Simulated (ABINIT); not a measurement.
Two runs on K2Se (Fm-3m).

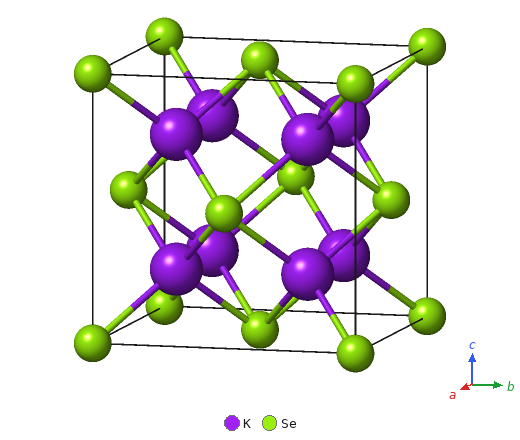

The structure (potassium purple, selenium green). Some periodic images of atoms are drawn too.

```cif
data_structure
_symmetry_space_group_name_H-M 'P 1'
_symmetry_Int_Tables_number 1
_cell_length_a 5.4278
_cell_length_b 5.4278
_cell_length_c 5.4278
_cell_angle_alpha 60.000
_cell_angle_beta 60.000
_cell_angle_gamma 60.000
_cell_volume 113.07
loop_
_atom_site_label
_atom_site_type_symbol
_atom_site_fract_x
_atom_site_fract_y
_atom_site_fract_z
_atom_site_occupancy
K1 K 0.25000 0.25000 0.25000 1
K2 K 0.75000 0.75000 0.75000 1
Se3 Se 0.00000 0.00000 0.00000 1
```

The cell and positions come from the Crystallography Open Database and are kept as given unless a step says otherwise.

The first (ABINIT, G0W0 on LDA, norm-conserving files, 2×2×2 mesh, 95 bands, screening to 106.1 eV, Godby-Needs plasmon pole) moved the gap on the mesh from 1.90 eV to 3.10 eV.

Q: What gap does the second give (ABINIT, evGW on LDA, norm-conserving files, 2×2×2 mesh, 95 bands, screening to 106.1 eV, Godby-Needs plasmon pole, carried to self-consistency)?

3.65 eV, that is +0.55 eV from the first. Updating W too weakens the screening and widens the gap further.

The 2×2×2 mesh is coarse for this cell, which bears on the long-range parts of exchange and screening.

In the updated screening the q = 0 part is built from Kohn-Sham bands under a rigid shift, the other q from the quasiparticle levels.

Measured cost of this study's runs, whether or not they are used above (ABINIT, LDA, K2Se, 3 atoms, cutoff 48 Ha), on shared hosts:

| run | k-mesh | bands | screening cutoff | frequencies | hardware | runs | wall time |
| --- | --- | --- | --- | --- | --- | --- | --- |
| SCF | 6×6×6 | – | – | – | 4 MPI ranks of Arm Neoverse V1 | 1 | 58 s |
| states at fixed density | 2×2×2 | 103 | – | – | 3 MPI ranks of Arm Neoverse V1 | 1 | 46 s |
| screening | 2×2×2 | 95 | 3.9 Ha | plasmon pole | 4 MPI ranks of Arm Neoverse V1 | 1 | 18 s |
| G0W0 self-energy | 2×2×2 | 95 | 3.9 Ha | plasmon pole | 4 MPI ranks of Arm Neoverse V1 | 1 | 8.7 s |
| screening, one cycle | 2×2×2 | 95 | 3.9 Ha | plasmon pole | 4 MPI ranks of Arm Neoverse V1 | 6 | 8.8 to 12 s each |
| evGW self-energy, one cycle | 2×2×2 | 95 | 3.9 Ha | plasmon pole | 4 MPI ranks of Arm Neoverse V1 | 3 | 18 s each |

Each time is that of one step. Some steps read the files of earlier runs, which need not all be listed here.

[Paths, hosts, dates, memory and timing lines, banners, echoed tables and standing remarks are left out of the program output.]

[Logs are printed without paths, hosts, clocks, repeated set-up lines and the standing remarks that a program may print on its own settings, such as how far it seeks lower states.]

[Runs of the session that timed out or met a known fault of the program may be left out.]

[Hosts, paths, dates, database ids (printed as entryN), source tags and the programs' standing remarks are cut or masked in the printed files.]

[G0W0 gaps are taken among the corrected bands and points alone; a level outside them can change the order at an edge.]

[Where the unnamed code stands beside ABINIT at settings called matched, ABINIT's density can come from a denser mesh and the files from another edition; pairs whose starting gaps differed by over 0.03 eV were left out, so agreement reads better than it is.]
